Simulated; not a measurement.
# AgCl and AgBr: how the bands change down the column

AgCl and AgBr in one structure type (Fm3̄m), both computed with r²SCAN and spin–orbit coupling. They differ in one element alone, Cl and Br, which stand in one column of the periodic table. Each panel has its zero at its own valence-band top.

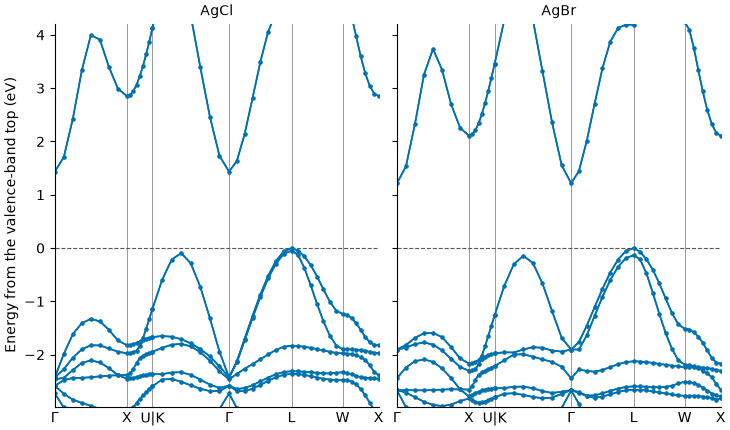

| compound | a (Å) | gap on the path (eV) | kind | valence top | conduction bottom |
| --- | --- | --- | --- | --- | --- |
| AgCl | 5.47 | 1.43 | indirect | L | Γ |
| AgBr | 5.74 | 1.21 | indirect | L | Γ |

From AgCl to AgBr the gap falls, from 1.43 to 1.21 eV. Both gaps are indirect on this path. Spin–orbit coupling is included.

What the underlying runs cost (r2SCAN, spin-orbit, 2 atoms, cutoff 500 eV), all on 4 threads of Arm Neoverse V1, shared host:

| run | formula | k-mesh | dense mesh | wall time |
| --- | --- | --- | --- | --- |
| SCF | AgCl | 8×8×8 | – | 6.3 s |
| SCF, dense-mesh levels and bands, from a saved state | AgCl | 8×8×8 | 16×16×16 | 32 s |
| SCF | AgBr | 10×10×10 | – | 11 s |
| SCF, dense-mesh levels and bands, from a saved state | AgBr | 10×10×10 | 14×14×14 | 28 s |
